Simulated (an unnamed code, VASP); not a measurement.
# TiSe2: VASP beside the unnamed code, part 2 of 2

Wanted: the spread between two codes on one cell, functional and k mesh.

VASP 6.6.1 and the unnamed code.

So far: Set-up; VASP: single point, RPBE; the unnamed code: single point, RPBE.

**4. Side by side**

Known differences besides the PAW data sets themselves: the data sets hold 176 valence electrons in the unnamed code (default PAW (the set named soft_2) files) and 64 in VASP; the cutoff is 420 eV in the unnamed code and 400 eV in VASP (PREC = Normal, projectors in real space); the unnamed code makes its cores anew for this functional, VASP keeps those of its PBE data sets; VASP leaves aspherical gradient terms in its spheres out (LASPH is not set), the unnamed code keeps them. Total energies have different zeros and are not compared.

Forces on 10 of the 12 atoms, picked by the larger force of the two programs (eV/Å; atoms numbered as in POSCAR):

| atom | unnamed code x, y, z | VASP x, y, z |
| --- | --- | --- |
| Se1 | 0.000, 0.000, -0.380 | 0.000, 0.000, -0.331 |
| Se2 | 0.000, 0.000, -0.380 | 0.000, 0.000, -0.331 |
| Se3 | 0.000, 0.000, -0.380 | 0.000, 0.000, -0.331 |
| Se4 | 0.000, 0.000, -0.380 | 0.000, 0.000, -0.331 |
| Se5 | 0.000, 0.000, 0.346 | 0.000, 0.000, 0.309 |
| Se6 | 0.000, 0.000, 0.346 | 0.000, 0.000, 0.309 |
| Se7 | 0.000, 0.000, 0.346 | 0.000, 0.000, 0.309 |
| Se8 | 0.000, 0.000, 0.346 | 0.000, 0.000, 0.309 |
| Ti9 | 0.000, 0.000, 0.034 | 0.000, 0.000, 0.021 |
| Ti10 | 0.000, 0.000, 0.034 | 0.000, 0.000, 0.021 |

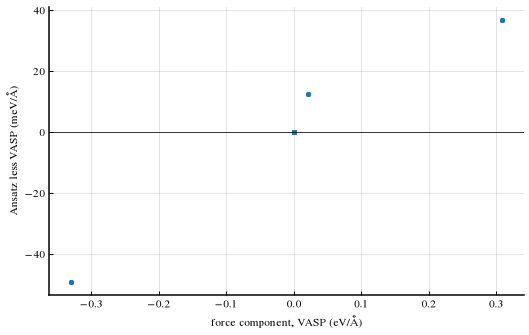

Difference of the force components against their size.

The forces differ by 21 meV/Å r.m.s., which is 13.8 % of the r.m.s. force of 0.15 eV/Å (both taken over all components).

**5. What moves the difference**

The difference is large enough to ask for its cause, so further runs change the set-up of one program at a time, as the table lists.

| run | r.m.s. force difference (meV/Å) |
| --- | --- |
| as above | 21 |
| cores kept as stored, as VASP does | 19 |
| unnamed code's larger PAW set (cutoff 910 eV) | 21 |
| norm-conserving potentials (cutoff 1170 eV) | 34 |

Wall times of the further runs, in the table's order: the unnamed code 5.8 s, the unnamed code 26 s and the unnamed code 25 s, on 4 threads of Intel Xeon Platinum 8488C (Sapphire Rapids), shared host.

**6. VASP: single point, r2SCAN with rVV10**

With cell and atoms fixed, the geometry can't cause a difference; cores, projectors, grids and the points listed under the comparison can.

INCAR reads:

```
SYSTEM = HO
PREC = Normal
ENCUT = 400
EDIFF = 1E-05
NELM = 120
ISMEAR = 0
SIGMA = 0.01
LREAL = Auto
ALGO = Normal
METAGGA = R2SCAN
LUSE_VDW = .TRUE.
IVDW_NL = 2
BPARAM = 11.95
CPARAM = 0.0093
LASPH = .TRUE.
NBANDS = 13
LORBIT = 11
LWAVE = .FALSE.
LCHARG = .FALSE.
NCORE = 4
ISYM = 0
```

POSCAR reads:

```
HO
1.0
   13.0000000000      0.0000000000      0.0000000000
    0.0000000000     12.5000000000      0.0000000000
    0.0000000000      0.0000000000     14.0000000000
O H
2 2
Direct
    0.4511430511      0.5357722451      0.5317342611
    0.4857487882      0.5028421293      0.4363231177
    0.4375465035      0.4654721711      0.5599796466
    0.5575770272      0.5263471344      0.4391486946
```

KPOINTS reads:

```
Automatic mesh
0
Gamma
1 1 1
0 0 0
```

The projector-augmented-wave data sets are O and H (PBE family, release 64).

The run is started by

```
> mpirun -np 4 vasp_gam
```

Numbers of over 12 decimals in the logs are rounded to 6 here.

Output:

```text
[banner, memory and clock lines left out]
running    4 mpi-ranks, on    1 nodes
[...]
|                                                                             |
|               ----> ADVICE to this user running VASP <----                  |
|                                                                             |
|     You have switched on vdW-DFT.                                           |
|     This routine was written and supplied by Jiri Klimes. We recommend      |
|     that you carefully read and cite the following publications:            |
|       J. Klimes, D.R. Bowler, A. Michelides                                 |
|          J. Phys.: Cond Matt. 22 022201 (2010)                              |
|       J. Klimes, D.R. Bowler, A. Michelides                                 |
|          Phys. Rev. B. 83, 195131 (2011)                                    |
|     and references therein.                                                 |
|                                                                             |

[...]
DAV:  14    -0.195860413250E+02   -0.16869E-02   -0.80105E-04    34   0.236E-01    0.217E-02
Total rVV10 correction in eV:      0.5929595    14.0133574
DAV:  15    -0.195868654742E+02   -0.82415E-03   -0.24926E-04    44   0.140E-01    0.609E-03
Total rVV10 correction in eV:      0.5929176    14.0117772
DAV:  16    -0.195872974499E+02   -0.43198E-03   -0.42556E-05    52   0.589E-02    0.293E-03
Total rVV10 correction in eV:      0.5928849    14.0106832
DAV:  17    -0.195874203908E+02   -0.12294E-03   -0.72063E-06    52   0.289E-02    0.134E-03
Total rVV10 correction in eV:      0.5928635    14.0099364
DAV:  18    -0.195874885921E+02   -0.68201E-04   -0.55425E-06    34   0.255E-02    0.138E-03
Total rVV10 correction in eV:      0.5928485    14.0094449
DAV:  19    -0.195875614895E+02   -0.72897E-04   -0.40881E-06    44   0.248E-02    0.759E-04
Total rVV10 correction in eV:      0.5928439    14.0092809
DAV:  20    -0.195875990135E+02   -0.37524E-04   -0.27082E-06    42   0.198E-02    0.501E-04
Total rVV10 correction in eV:      0.5928400    14.0091627
DAV:  21    -0.195875983932E+02    0.62029E-06   -0.19155E-06    36   0.171E-02
Total rVV10 correction in eV:      0.5928349    14.0090112
Total rVV10 correction in eV:      0.5928377    14.0090873
   1 F= -.19587598E+02 E0= -.19587598E+02  d E =-.109964E-36
```

OUTCAR, selected parts (step 6):

```text
  Total       -1.8373571     -1.8759579     -1.5517437     -0.1237288      0.1336055     -0.0610897
  in kB       -1.2939657     -1.3211504     -1.0928214     -0.0871365      0.0940922     -0.0430226
  external PRESSURE =      -1.2359791 kB  Pullay stress =       0.0000000 kB

 POSITION                                       TOTAL-FORCE (eV/Angst)
 -----------------------------------------------------------------------------------
      5.86486      6.69715      7.44428         0.013792     -0.441388     -0.048236
      6.31473      6.28553      6.10852         0.316845      0.175086      0.225981
      5.68810      5.81840      7.83972         0.070827      0.383633     -0.163373
      7.24850      6.57934      6.14808        -0.401464     -0.117331     -0.014372
 -----------------------------------------------------------------------------------
    total drift:                                0.013522     -0.041246     -0.014499

  FREE ENERGIE OF THE ION-ELECTRON SYSTEM (eV)
  ---------------------------------------------------
  free  energy   TOTEN  =       -19.5875983932 eV

  energy  without entropy=      -19.5875983932  energy(sigma->0) =      -19.58759839

[... 3 further parts left out ...]
[key lines of the parts left out:]
E-fermi :  -6.6608
```

The run ends at a pressure of -0.12 GPa, with forces up to 0.44 eV/Å.

**7. The unnamed code: single point, r2SCAN with rVV10**

The same cell, functional, mesh and smearing now go to the unnamed code, which takes its cutoff from its data sets.

input.yaml reads:

```yaml
crystal:
  lattice:
    - [13.0, 0.0, 0.0]
    - [0.0, 12.5, 0.0]
    - [0.0, 0.0, 14.0]
  atoms:
    - { symbol: O, position: [0.4511430511, 0.5357722451, 0.5317342611] }
    - { symbol: O, position: [0.4857487882, 0.5028421293, 0.4363231177] }
    - { symbol: H, position: [0.4375465035, 0.4654721711, 0.5599796466] }
    - { symbol: H, position: [0.5575770272, 0.5263471344, 0.4391486946] }
hamiltonian:
  xc: r2scan
  pseudopotentials: { kind: paw }
  dispersion: rvv10
kpoints:
  mp_grid: { grid: [1, 1, 1] }
scf:
  occupations: { method: gaussian, width: 0.01 }
  n_extra_bands: 5
output:
  forces: true
  eigenvalues: true
```

The run is started by

```
> dft run input.yaml --threads 4 --pin off --max-ram 9216MiB --backend cpu --events-out ev --progress --plain --runs-dir out
```

Output:

```text
[...]
Crystal: 4 atoms, lattice volume = 2275.000 Å³
Basis set: ecut = 500 eV, 57785 PW (Γ), exchange–correlation on 432×432×480 points (64 copies of the dense FFT grid, shifted against one another)
Bands: 12, of which v1, the nominal top of the filled ones, is band 7 counted from 1 (6 counted from 0)
Symmetry: 1 space group operations
[...]
k-points: 1
[...]
E sigma→0 (E₀):  -1164.410787 eV
Fermi energy:    -3.871658 eV
[...]
--- Forces (eV/Å), atoms counted from 1 ---
  atom   1  O      0.04106723    -0.68277176    -0.17164976
  atom   2  O      0.44547522     0.30613175     0.45069768
  atom   3  H      0.13148234     0.56698049    -0.28269160
  atom   4  H     -0.61812006    -0.19033186     0.00346519
  max |Σ_I F_I| component: 1.78e-4 eV/Å
--- Band table (eV) ---
  k-point 0: bands = [... 3 lower, -12.3955, -10.5651, -7.8241, -6.7261, -1.0172, -0.1960, 0.4686, 0.7498, ... 1 higher]
[key lines of the parts left out:]
SCF converged after 7 iterations
Free energy (F): -1164.410787 eV
```

The job ended after 64 s (4 threads of Intel Xeon Platinum 8488C (Sapphire Rapids), shared host; peak memory 7 GiB).

**8. Comparison**

What differs besides the data sets and the points named for the pairs above, as far as they apply: VASP keeps PBE cores, the unnamed code makes them for the functional; the cutoff is 500 eV in the unnamed code and 400 eV in VASP (PREC = Normal, projectors in real space). Total energies have different zeros and are not compared.

Both answers:

| quantity | unnamed code | VASP | difference |
| --- | --- | --- | --- |
| gap on the k mesh (eV) | 5.709 | 5.649 | +0.060 |

Forces (eV/Å; atoms numbered as in POSCAR):

| atom | unnamed code x, y, z | VASP x, y, z |
| --- | --- | --- |
| O1 | 0.041, -0.683, -0.172 | 0.014, -0.441, -0.048 |
| O2 | 0.445, 0.306, 0.451 | 0.317, 0.175, 0.226 |
| H3 | 0.131, 0.567, -0.283 | 0.071, 0.384, -0.163 |
| H4 | -0.618, -0.190, 0.003 | -0.401, -0.117, -0.014 |

The forces differ by 148 meV/Å r.m.s., which is 59.8 % of the r.m.s. force of 0.25 eV/Å (both taken over all components).

**9. Looking for the cause**

The difference is large enough to ask for its cause, so further runs change the set-up of one program at a time, as the table lists.

| run | r.m.s. force difference (% of the r.m.s. force) |
| --- | --- |
| as above | 60 |
| cores kept as stored, as VASP does | 61 |

The further unnamed-code run took 69 s on 4 threads of Intel Xeon Platinum 8488C (Sapphire Rapids), shared host.

**10. The unnamed code: single point, LDA**

A single point gives forces, pressure and levels at one fixed geometry, so differences don't come from the geometry; what else differs is listed under the comparison.

input.yaml reads:

```yaml
crystal:
  lattice:
    - [7.0720036133, 0.0, 0.0]
    - [-3.5360018066, 6.1245347847, 0.0]
    - [0.0, 0.0, 22.7459416]
  atoms:
    - { symbol: Se, position: [0.33333333, 0.16666667, 0.34379759] }
    - { symbol: Se, position: [0.33333333, 0.66666667, 0.34379759] }
    - { symbol: Se, position: [0.83333333, 0.16666667, 0.34379759] }
    - { symbol: Se, position: [0.83333333, 0.66666667, 0.34379759] }
    - { symbol: Se, position: [0.16666667, 0.33333333, 0.479012593] }
    - { symbol: Se, position: [0.16666667, 0.83333333, 0.479012593] }
    - { symbol: Se, position: [0.66666667, 0.33333333, 0.479012593] }
    - { symbol: Se, position: [0.66666667, 0.83333333, 0.479012593] }
    - { symbol: Ti, position: [0.0, 0.0, 0.4112836284] }
    - { symbol: Ti, position: [0.0, 0.5, 0.4112836284] }
    - { symbol: Ti, position: [0.5, 0.0, 0.4112836284] }
    - { symbol: Ti, position: [0.5, 0.5, 0.4112836284] }
hamiltonian:
  xc: lda
  pseudopotentials: { kind: paw }
kpoints:
  mp_grid: { grid: [3, 3, 1] }
scf:
  occupations: { method: gaussian, width: 0.05 }
  n_extra_bands: 7
efield:
  axis: 3
  dipole_correction: true
  ramp_width: 0.04
output:
  forces: true
  eigenvalues: true
```

Output:

```text
[...]
Crystal: 12 atoms, lattice volume = 985.189 Å³
Basis set: ecut = 420 eV, 19151 PW (Γ)
Bands: 95, of which v1, the nominal top of the filled ones, is band 88 counted from 1 (87 counted from 0)
Symmetry: 24 space group operations
[...]
k-points: 3 of 9 (time reversal used)
[...]
max |Σ_I F_I| component: 1.18e-3 eV/Å
--- Band table (eV) ---
  k-point 0: bands = [... 84 lower, -2.7107, -2.7107, -1.7086, -1.7086, -1.7086, -1.2367, -1.2367, -1.1688, ... 3 higher]
  k-point 1: bands = [... 84 lower, -3.0446, -2.6855, -2.5359, -2.2059, -1.5670, -1.2103, -0.9626, -0.9626, ... 3 higher]
  k-point 2: bands = [... 84 lower, -3.4268, -2.6420, -2.6420, -2.6420, -1.0152, -1.0152, -1.0152, -0.6027, ... 3 higher]
[key lines of the parts left out:]
SCF converged after 7 iterations
Free energy (F): -52880.089323 eV
Fermi energy:    -1.693424 eV
Dipole field:    D = -0.000450 V/Å  (p = -0.002449 e·Å, saw-weighted, corrected)
Work function:   Φ+ = 5.6331 eV   Φ− = 5.6229 eV
```

Elapsed: 3.8 s, on 4 threads; peak memory 1.6 GiB.

**11. VASP: single point, LDA**

The same cell, functional (in two slightly different forms), mesh and smearing now go to VASP, with its own data sets and cutoff.

INCAR reads:

```
SYSTEM = TiSe2
PREC = Normal
ENCUT = 400
EDIFF = 1E-05
NELM = 120
ISMEAR = 0
SIGMA = 0.05
LREAL = Auto
ALGO = Fast
GGA = CA
NBANDS = 44
LORBIT = 11
LWAVE = .FALSE.
LCHARG = .FALSE.
NCORE = 4
IDIPOL = 3
LDIPOL = .TRUE.
DIPOL = 0.5 0.5 0.411
```

POSCAR reads:

```
TiSe2
1.0
    7.0720036133      0.0000000000      0.0000000000
   -3.5360018066      6.1245347847      0.0000000000
    0.0000000000      0.0000000000     22.7459416000
Se Ti
8 4
Direct
    0.3333333300      0.1666666700      0.3437975900
    0.3333333300      0.6666666700      0.3437975900
    0.8333333300      0.1666666700      0.3437975900
    0.8333333300      0.6666666700      0.3437975900
    0.1666666700      0.3333333300      0.4790125930
    0.1666666700      0.8333333300      0.4790125930
    0.6666666700      0.3333333300      0.4790125930
    0.6666666700      0.8333333300      0.4790125930
    0.0000000000      0.0000000000      0.4112836284
    0.0000000000      0.5000000000      0.4112836284
    0.5000000000      0.0000000000      0.4112836284
    0.5000000000      0.5000000000      0.4112836284
```

KPOINTS reads:

```
Automatic mesh
0
Gamma
3 3 1
0 0 0
```

The projector-augmented-wave data sets are Se and Ti (PBE family, release 64).

The run is started by

```
> mpirun -np 4 vasp_std
```

Output:

```text
[banner, memory and clock lines left out]
running    4 mpi-ranks, on    1 nodes
[...]
[... a notice as in an earlier step ...]

 LDA part: xc-table for (Slater(with rela. corr.)+CA(PZ))
 , standard interpolation
 POSCAR, INCAR and KPOINTS ok, starting setup
[...]
entering main loop
       N       E                     dE             d eps       ncg     rms          rms(c)
DAV:   1     0.483235409280E+03    0.48324E+03   -0.16888E+04   264   0.842E+02
DAV:   2     0.486475055602E+01   -0.47837E+03   -0.45854E+03   372   0.209E+02
DAV:   3    -0.891062122429E+02   -0.93971E+02   -0.92329E+02   352   0.981E+01
DAV:   4    -0.929677854305E+02   -0.38616E+01   -0.38452E+01   328   0.229E+01
[...]
RMM:  22    -0.801262980995E+02   -0.22988E-04   -0.14157E-05   194   0.174E-02    0.372E-03
RMM:  23    -0.801263267312E+02   -0.28632E-04   -0.79155E-06   171   0.785E-03    0.189E-03
RMM:  24    -0.801263327513E+02   -0.60201E-05   -0.11174E-06   120   0.400E-03
   1 F= -.80126333E+02 E0= -.80122028E+02  d E =-.860871E-02
```

Parts of OUTCAR (step 11):

```text
  Total       -9.1550150     -9.1550150     -4.9531822     -0.0000000     -0.0000000      0.0000000
  in kB      -14.8884725    -14.8884725     -8.0551826     -0.0000000     -0.0000000      0.0000000
  external PRESSURE =     -12.6107092 kB  Pullay stress =       0.0000000 kB

 POSITION                                       TOTAL-FORCE (eV/Angst)
 -----------------------------------------------------------------------------------
      1.76800      1.02076      7.82000        -0.000000     -0.000000      0.379570
     -0.00000      4.08302      7.82000        -0.000000     -0.000000      0.379570
      5.30400      1.02076      7.82000         0.000000     -0.000000      0.379570
      3.53600      4.08302      7.82000        -0.000000     -0.000000      0.379570
      0.00000      2.04151     10.89559         0.000000      0.000000     -0.397799
     -1.76800      5.10378     10.89559         0.000000      0.000000     -0.397799
      3.53600      2.04151     10.89559         0.000000      0.000000     -0.397799
      1.76800      5.10378     10.89559        -0.000000      0.000000     -0.397799
      0.00000      0.00000      9.35503        -0.000000      0.000000      0.018230
     -1.76800      3.06227      9.35503        -0.000000      0.000000      0.018230
      3.53600      0.00000      9.35503        -0.000000      0.000000      0.018230
      1.76800      3.06227      9.35503        -0.000000      0.000000      0.018230
 -----------------------------------------------------------------------------------
    total drift:                               -0.000000      0.000001     -0.044853

  FREE ENERGIE OF THE ION-ELECTRON SYSTEM (eV)
  ---------------------------------------------------
  free  energy   TOTEN  =       -80.1263327513 eV

  energy  without entropy=      -80.1177240407  energy(sigma->0) =      -80.12202840

[... 2 parts as in an earlier step ...]

[... 1 further part left out ...]
[key lines of the parts left out:]
E-fermi :  -3.3693
```

**12. Side by side**

What differs besides the data sets and the points named for the pairs above, as far as they apply: the two LDA forms differ slightly. Total energies have different zeros and are not compared.

Forces on 10 of the 12 atoms, picked by the larger force of the two programs (eV/Å; atoms numbered as in POSCAR):

| atom | unnamed code x, y, z | VASP x, y, z |
| --- | --- | --- |
| Se1 | 0.000, 0.000, 0.413 | 0.000, 0.000, 0.380 |
| Se2 | 0.000, 0.000, 0.413 | 0.000, 0.000, 0.380 |
| Se3 | 0.000, 0.000, 0.413 | 0.000, 0.000, 0.380 |
| Se4 | 0.000, 0.000, 0.413 | 0.000, 0.000, 0.380 |
| Se5 | 0.000, 0.000, -0.443 | 0.000, 0.000, -0.398 |
| Se6 | 0.000, 0.000, -0.443 | 0.000, 0.000, -0.398 |
| Se7 | 0.000, 0.000, -0.443 | 0.000, 0.000, -0.398 |
| Se8 | 0.000, 0.000, -0.443 | 0.000, 0.000, -0.398 |
| Ti10 | 0.000, 0.000, 0.030 | 0.000, 0.000, 0.018 |
| Ti12 | 0.000, 0.000, 0.030 | 0.000, 0.000, 0.018 |

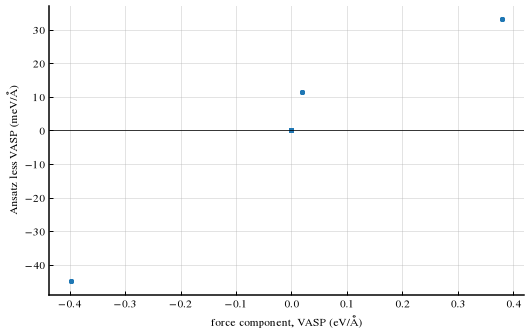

Difference of the force components against their size.

The forces differ by 19 meV/Å r.m.s., which is 10.4 % of the r.m.s. force of 0.18 eV/Å (both taken over all components).

**13. What moves the difference**

The difference is large enough to ask for its cause, so further runs change the set-up of one program at a time, as the table lists.

| run | r.m.s. force difference (meV/Å) |
| --- | --- |
| as above | 19 |
| cores kept as stored, as VASP does, whose cores stay as stored | 14 |
| unnamed code's larger PAW set (cutoff 910 eV) | 18 |
| norm-conserving potentials (cutoff 1170 eV) | 20 |

Wall times of the further runs, in the table's order: the unnamed code 5.6 s, the unnamed code 18 s and the unnamed code 23 s, on 4 threads of Intel Xeon Platinum 8488C (Sapphire Rapids), shared host.

**14. What came out**

- r.m.s. force difference (single point, RPBE): 21 meV/Å
- r.m.s. force difference (single point, r2SCAN with rVV10): 60 % of the r.m.s. force
- difference in gap on the k mesh (single point, r2SCAN with rVV10): 0.060 eV
- r.m.s. force difference (single point, LDA): 19 meV/Å

What this shows: The r.m.s. force difference is 60 % of the r.m.s. force (single point, r2SCAN with rVV10), beyond the 3 % picked in this series as the mark of a large difference. For single point, RPBE: no further run halves the r.m.s. force difference; only the unnamed code's side was varied. For single point, r2SCAN with rVV10: no further run halves the r.m.s. force difference; only the unnamed code's side was varied. For single point, LDA: no further run halves the r.m.s. force difference; only the unnamed code's side was varied, and the unnamed code's runs with other potentials lie closer to each other than to VASP, which for this quantity points to VASP's side; this was not tested here. 5 further runs on this material are not shown. How closely two codes agree says nothing of how well the functional describes the real material.

[Lines on the potential files, build, host, timing and source positions are cut from VASP's logs without a mark.]

[Logs are printed without paths, hosts, clocks, repeated set-up lines and the standing remarks that a program may print on its own settings, such as how far it seeks lower states.]

[Hosts, paths, dates, database ids (printed as entryN), source tags and the programs' standing remarks are cut or masked in the printed files.]
